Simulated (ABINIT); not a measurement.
**GaP: band-structure run (part 1 of 3)**

- system: GaP (R-3m, 4 atoms in the cell)
- method: Kohn-Sham DFT of a periodic cell, LDA, JTH PAW LDA v2.0, no spin polarisation (ABINIT 10.8.3)

The structure derives from a Materials Project entry.

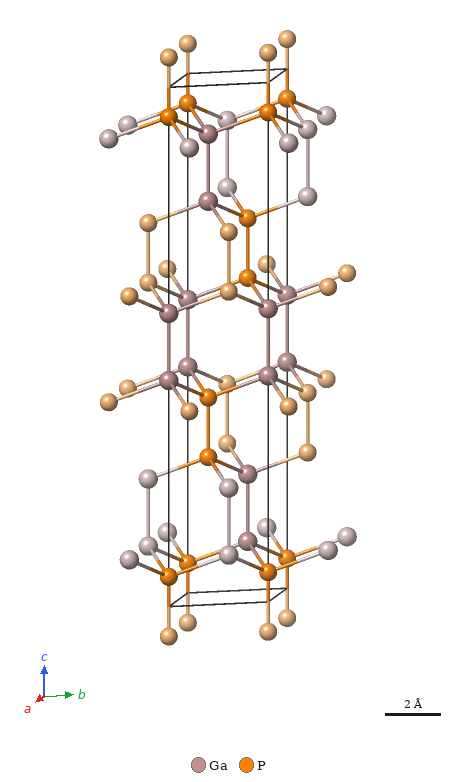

*The structure as given in the input (ball-and-stick view of the cell 3 times as large as that of the calculation, set on its symmetry axes, seen slightly off an axis; neighbours outside the cell are drawn fainter). An atom can appear more than once, as a periodic image.*

Near neighbours in the periodic cell (some may lie outside the picture): Ga has 1 Ga at 2.49 Å and 3 P at 2.40 Å; P has 3 Ga at 2.40 Å and 1 P at 2.21 Å.

Input:
```
# Datasets: ground state, then fixed potential
ndtset 2

# Pseudopotentials
pp_dirpath "./"
pseudos "Ga.LDA_PW-JTH.xml, P.LDA_PW-JTH.xml"

# Structure
acell 3*1.0 Angstrom
rprim
     1.9430151755     1.1218003346     6.4308101003
    -1.9430151755     1.1218003346     6.4308101003
     0.0000000000    -2.2436006692     6.4308101003
ntypat 2
znucl 31 15
natom 4
typat 1 1 2 2
xred
     0.5646280000     0.5646280000     0.5646280000
     0.4353720000     0.4353720000     0.4353720000
     0.9426110000     0.9426110000     0.9426110000
     0.0573890000     0.0573890000     0.0573890000

# Plane-wave basis
ecut 20.0
pawecutdg 40.0

# Exchange and correlation
ixc 7

# Bands and occupations
occopt 3
tsmear 0.00183747

# SCF cycle
nstep 100

# Output
iomode 3
prtwf 0
prteig 0
prtebands 0
prtden1 1

# Dataset 1
kptopt1 1
ngkpt1 8 8 8
nshiftk1 1
shiftk1 0.0 0.0 0.0
nband1 22
tolvrs1 1.0e-9

# Dataset 2: bands along G-L-B1
iscf2 -2
getden2 1
nband2 28
nbdbuf2 4
tolwfr2 1.0e-11
kptopt2 -2
ndivsm2 8
prteig2 1
prtvol2 -3
kptbounds2
     0.0000000000     0.0000000000     0.0000000000
     0.5000000000     0.0000000000     0.0000000000
     0.5000000000     0.1869532309    -0.1869532309
```

Run as:
```bash
abinit run.abi > log 2>&1
```

Output:
```
.Version 10.8.3 of ABINIT
 DATASET    1 : space group R-3 m (#166); Bravais hR (rhombohedral)
================================================================================
 Values of the parameters that define the memory need for DATASET  1.
     intxc =       0    ionmov =       0      iscf =      17    lmnmax =      18
     lnmax =       6     mgfft =      54  mpssoang =       3    mqgrid =    3001
     natom =       4  nloc_mem =       2    nspden =       1   nspinor =       1
    nsppol =       1      nsym =      12    n1xccc =       1    ntypat =       2
    occopt =       3   xclevel =       1
       mpw =        2448          nfft =      157464          nkpt =          65
 PAW method is used; the additional fine FFT grid is defined by:
   mgfftf=        75    nfftf =    421875
================================================================================
================================================================================

 DATASET    2 : space group R-3 m (#166); Bravais hR (rhombohedral)
================================================================================
 Values of the parameters that define the memory need for DATASET  2.
     intxc =       0    ionmov =       0      iscf =      -2    lmnmax =      18
     lnmax =       6     mgfft =      54  mpssoang =       3    mqgrid =    3001
     natom =       4  nloc_mem =       2    nspden =       1   nspinor =       1
    nsppol =       1      nsym =      12    n1xccc =       1    ntypat =       2
    occopt =       3   xclevel =       1
       mpw =        2436          nfft =      157464          nkpt =          22
 PAW method is used; the additional fine FFT grid is defined by:
   mgfftf=        75    nfftf =    421875
================================================================================
================================================================================

--------------------------------------------------------------------------------
------------- Echo of variables that govern the present computation ------------
--------------------------------------------------------------------------------
 -outvars: echo values of preprocessed input variables --------
            acell      1.8897261259E+00  1.8897261259E+00  1.8897261259E+00 Bohr
              amu      6.97230000E+01  3.09737620E+01
             ecut      2.00000000E+01 Hartree
           getden1          0
           getden2          1
             iscf1         17
             iscf2         -2
              ixc           7
           jdtset        1    2
           kptopt1          1
           kptopt2         -2
         kptrlatt        8    0    0      0    8    0      0    0    8
          kptrlen1     5.87482646E+01
          kptrlen2     3.00000000E+01
            natom           4
            nband1         22
            nband2         28
           nbdbuf1          0
           nbdbuf2          4
           ndtset           2
           ndivsm1          0
           ndivsm2          8
            ngfft          54      54      54
          ngfftdg          75      75      75
             nkpt1         65
             nkpt2         22
            nstep         100
             nsym          12
           ntypat           2
           occopt           3
        pawecutdg      4.00000000E+01 Hartree
        prtebands           0
           prteig1          0
           prteig2          1
           prtvol1          0
           prtvol2         -3
            prtwf           0
            rprim      1.9430151755E+00  1.1218003346E+00  6.4308101003E+00
                      -1.9430151755E+00  1.1218003346E+00  6.4308101003E+00
                       0.0000000000E+00 -2.2436006692E+00  6.4308101003E+00
           shiftk1     0.00000000E+00  0.00000000E+00  0.00000000E+00
           shiftk2     5.00000000E-01  5.00000000E-01  5.00000000E-01
          spgroup         166
           tolvrs1     1.00000000E-09
           tolvrs2     0.00000000E+00
           tolwfr1     0.00000000E+00
           tolwfr2     1.00000000E-11
           tsmear      1.83747000E-03 Hartree
            typat      1  1  2  2
           useylm           1
           xangst     -1.0036973770E-16  4.9988520866E-17  1.0893046336E+01
                      -1.7131206953E-17 -1.7453337692E-16  8.3993839650E+00
                      -4.2968345358E-17 -3.5954724330E-16  1.8185257018E+01
                       1.4798351120E-17 -6.1629245276E-18  1.1071732825E+00
            xcart     -1.8967131558E-16  9.4464613876E-17  2.0584874252E+01
                      -3.2373289348E-17 -3.2982028220E-16  1.5872535320E+01
                      -8.1198404810E-17 -6.7944581916E-16  3.4365155294E+01
                       2.7964830732E-17 -1.1646239492E-17  2.0922542779E+00
             xred      5.6462800000E-01  5.6462800000E-01  5.6462800000E-01
                       4.3537200000E-01  4.3537200000E-01  4.3537200000E-01
                       9.4261100000E-01  9.4261100000E-01  9.4261100000E-01
                       5.7389000000E-02  5.7389000000E-02  5.7389000000E-02
            znucl       31.00000   15.00000

================================================================================

 chkinp: Checking input parameters for consistency, jdtset=   1.

 chkinp: Checking input parameters for consistency, jdtset=   2.

================================================================================
== DATASET  1 ==================================================================

--- !DatasetInfo
iteration_state: {dtset: 1, }
dimensions: {natom: 4, nkpt: 65, mband: 22, nsppol: 1, nspinor: 1, nspden: 1, mpw: 2448, }
cutoff_energies: {ecut:  20.0, pawecutdg:  40.0, }
electrons: {nelect:   3.60000000E+01, charge:   0.00000000E+00, occopt:   3.00000000E+00, tsmear:   1.83747000E-03, }
meta: {optdriver: 0, ionmov: 0, optcell: 0, iscf: 17, paral_kgb: 0, }
...

 Exchange-correlation functional for the present dataset will be:
  LDA: Perdew-Wang 92 LSD fit to Ceperley-Alder data - ixc=7
  J.P.Perdew and Y.Wang, PRB 45, 13244 (1992)

 Real(R)+Recip(G) space primitive vectors, cartesian coordinates (Bohr,Bohr^-1):
 R(1)=  3.6717665  2.1198954 12.1524699  G(1)=  0.1361742  0.0786202  0.0274293
 R(2)= -3.6717665  2.1198954 12.1524699  G(2)= -0.1361742  0.0786202  0.0274293
 R(3)=  0.0000000 -4.2397908 12.1524699  G(3)=  0.0000000 -0.1572405  0.0274293
 Unit cell volume ucvol=  5.6755153E+02 bohr^3
 Angles (23,13,12)=  3.31509423E+01  3.31509423E+01  3.31509423E+01 degrees

 Coarse grid specifications (used for wave-functions):

 getcut: wavevector=  0.0000  0.0000  0.0000  ngfft=  54  54  54
         ecut(hartree)=     20.000   => boxcut(ratio)=   2.08507

 Fine grid specifications (used for densities):

 getcut: wavevector=  0.0000  0.0000  0.0000  ngfft=  75  75  75
         ecut(hartree)=     40.000   => boxcut(ratio)=   2.01944

--- Pseudopotential description ------------------------------------------------
- pspini: atom type   1  psp file is ./Ga.LDA_PW-JTH.xml
 Pseudopotential format is: paw10
 basis_size (lnmax)=  6 (lmn_size= 18), orbitals=   0   0   1   1   2   2
 Spheres core radius: rc_sph= 2.10359248
 Shapefunction is BESSEL type: shapef(r,l)=aa(1,l)*jl(q(1,l)*r)+aa(2,l)*jl(q(2,l)*r)
 Radius for shape functions =  1.80829011
 Compensation charge density is not taken into account in XC energy/potential

- pspini: atom type   2  psp file is ./P.LDA_PW-JTH.xml
 Pseudopotential format is: paw10
 basis_size (lnmax)=  4 (lmn_size=  8), orbitals=   0   0   1   1
 Spheres core radius: rc_sph= 1.60765221
 Shapefunction is SIN type: shapef(r)=[sin(pi*r/rshp)/(pi*r/rshp)]**2
 Radius for shape functions =  1.60765221
 Compensation charge density is not taken into account in XC energy/potential

   1.59361008E+03                                ecore*ucvol(ha*bohr**3)
--------------------------------------------------------------------------------

================================================================================

--- !BeginCycle
iteration_state: {dtset: 1, }
solver: {iscf: 17, nstep: 100, nline: 4, wfoptalg: 10, }
tolerances: {tolvrs: 1.00E-09, }
...

     iter   Etot(hartree)      deltaE(h)  residm     nres2
 ETOT  1  -171.94558073991    -1.719E+02 1.300E-01 1.439E+01
 ETOT  2  -172.05975241140    -1.142E-01 9.654E-03 1.973E+00
 ETOT  3  -172.05815447868     1.598E-03 1.378E-02 8.186E-02
 ETOT  4  -172.05811584438     3.863E-05 8.113E-04 1.127E-02
 ETOT  5  -172.05812101659    -5.172E-06 3.636E-04 2.753E-03
 ETOT  6  -172.05812303703    -2.020E-06 1.708E-04 2.658E-04
 ETOT  7  -172.05812284338     1.936E-07 1.484E-04 3.077E-05
 ETOT  8  -172.05812285476    -1.138E-08 1.113E-04 6.290E-07
 ETOT  9  -172.05812285573    -9.697E-10 1.271E-04 1.122E-07
 ETOT 10  -172.05812285570     2.169E-11 1.024E-04 6.119E-09
 ETOT 11  -172.05812285571    -8.782E-12 1.043E-04 1.639E-09
 ETOT 12  -172.05812285571     2.615E-12 7.160E-05 3.380E-10

 At SCF step   12       nres2   =  3.38E-10 < tolvrs=  1.00E-09 =>converged.

 Cartesian components of stress tensor (hartree/bohr^3)
  sigma(1 1)=  1.65849255E-04  sigma(3 2)=  0.00000000E+00
  sigma(2 2)=  1.65849255E-04  sigma(3 1)=  0.00000000E+00
  sigma(3 3)=  1.57127897E-04  sigma(2 1)=  0.00000000E+00

--- !ResultsGS
iteration_state: {dtset: 1, }
comment   : Summary of ground state results
lattice_vectors:
- [  3.6717665,   2.1198954,  12.1524699, ]
- [ -3.6717665,   2.1198954,  12.1524699, ]
- [  0.0000000,  -4.2397908,  12.1524699, ]
lattice_lengths: [  12.87083,   12.87083,   12.87083, ]
lattice_angles: [ 33.151,  33.151,  33.151, ] # degrees, (23, 13, 12)
lattice_volume:   5.6755153E+02
convergence: {deltae:  2.615E-12, res2:  3.380E-10, residm:  7.160E-05, diffor: null, }
etotal    :  -1.72058123E+02
entropy   :   0.00000000E+00
fermie    :   1.97619636E-01
cartesian_stress_tensor: # hartree/bohr^3
- [  1.65849255E-04,   0.00000000E+00,   0.00000000E+00, ]
- [  0.00000000E+00,   1.65849255E-04,   0.00000000E+00, ]
- [  0.00000000E+00,   0.00000000E+00,   1.57127897E-04, ]
pressure_GPa:  -4.7939E+00
xred      :
- [  5.6463E-01,   5.6463E-01,   5.6463E-01, Ga]
- [  4.3537E-01,   4.3537E-01,   4.3537E-01, Ga]
- [  9.4261E-01,   9.4261E-01,   9.4261E-01,  P]
- [  5.7389E-02,   5.7389E-02,   5.7389E-02,  P]
cartesian_forces: # hartree/bohr
- [ -4.74271885E-19,   1.82846808E-19,  -1.10571321E-03, ]
- [ -1.06597617E-19,   3.39936268E-20,   1.10571321E-03, ]
- [  1.14156941E-18,   2.84202435E-19,  -2.47593735E-03, ]
- [ -5.60699906E-19,  -5.01042870E-19,   2.47593735E-03, ]
force_length_stats: {min:   1.10571321E-03, max:   2.47593735E-03, mean:   1.79082528E-03, }
...

 Integrated electronic density in atomic spheres:
 ------------------------------------------------
 Atom  Sphere_radius  Integrated_density
    1        2.10359         11.08183932
    2        2.10359         11.08183932
    3        1.60765          1.56783268
    4        1.60765          1.56783268

================================================================================

 ----iterations are completed or convergence reached----

 Mean square residual over all n,k,spin=   11.400E-08; max=  71.601E-06
 reduced coordinates (array xred) for    4 atoms
       0.564628000000      0.564628000000      0.564628000000
       0.435372000000      0.435372000000      0.435372000000
       0.942611000000      0.942611000000      0.942611000000
       0.057389000000      0.057389000000      0.057389000000
 rms dE/dt=  2.3301E-02; max dE/dt=  3.0089E-02; dE/dt below (all hartree)
    1       0.013437146404      0.013437146404      0.013437146404
    2      -0.013437146404     -0.013437146404     -0.013437146404
    3       0.030088753993      0.030088753993      0.030088753993
    4      -0.030088753993     -0.030088753993     -0.030088753993

 cartesian coordinates (angstrom) at end:
    1     -0.00000000000000     0.00000000000000    10.89304633593657
    2     -0.00000000000000    -0.00000000000000     8.39938396496344
    3     -0.00000000000000    -0.00000000000000    18.18525701836165
    4      0.00000000000000    -0.00000000000000     1.10717328253835

 cartesian forces (hartree/bohr) at end:
    1     -0.00000000000000     0.00000000000000    -0.00110571320582
    2     -0.00000000000000     0.00000000000000     0.00110571320582
    3      0.00000000000000     0.00000000000000    -0.00247593734820
    4     -0.00000000000000    -0.00000000000000     0.00247593734820
 frms,max,avg= 1.1070131E-03 2.4759373E-03   0.000E+00  0.000E+00  0.000E+00 h/b

 cartesian forces (eV/Angstrom) at end:
    1     -0.00000000000000     0.00000000000000    -0.05685805911753
    2     -0.00000000000000     0.00000000000000     0.05685805911753
    3      0.00000000000000     0.00000000000000    -0.12731781747266
    4     -0.00000000000000    -0.00000000000000     0.12731781747266
 frms,max,avg= 5.6924900E-02 1.2731782E-01   0.000E+00  0.000E+00  0.000E+00 e/A
 length scales=  1.889726125908  1.889726125908  1.889726125908 bohr
              =  1.000000000000  1.000000000000  1.000000000000 angstroms
 Fermi (or HOMO) energy (hartree) =   0.19762   Average Vxc (hartree)=  -0.34657
 Eigenvalues (hartree) for nkpt=  65  k points:
 kpt#   1, nband= 22, wtk=  0.00195, kpt=  0.0000  0.0000  0.0000 (reduced coord)
  -0.36252   -0.35787   -0.35787   -0.35738   -0.35738   -0.35553   -0.35553   -0.35109
  -0.35109   -0.35057   -0.29835   -0.19917   -0.08089    0.11854    0.11854    0.17396
   0.18426    0.18426    0.21955    0.23188    0.28277    0.31606
      occupation numbers for kpt#   1
   2.00000    2.00000    2.00000    2.00000    2.00000    2.00000    2.00000    2.00000
   2.00000    2.00000    2.00000    2.00000    2.00000    2.00000    2.00000    1.99999
   1.99861    1.99861    0.00001    0.00000    0.00000    0.00000
 prteigrs : prtvol=0 or 1, do not print more k-points.

--- !EnergyTerms
iteration_state     : {dtset: 1, }
comment             : Components of total free energy in Hartree
kinetic             :  1.49672598593480E+01
hartree             :  5.74268656856659E+01
xc                  : -7.75897313321643E+00
Ewald energy        : -9.40773965028902E+01
psp_core            :  2.80786855116810E+00
local_psp           : -1.49526416272507E+02
PAW spherical_terms :  4.10266728553965E+00
internal            : -1.72058124526892E+02
'-kT*entropy'       : -3.79362036327307E-07
total_energy        : -1.72058124906254E+02
total_energy_eV     : -4.68194009358333E+03
...
```
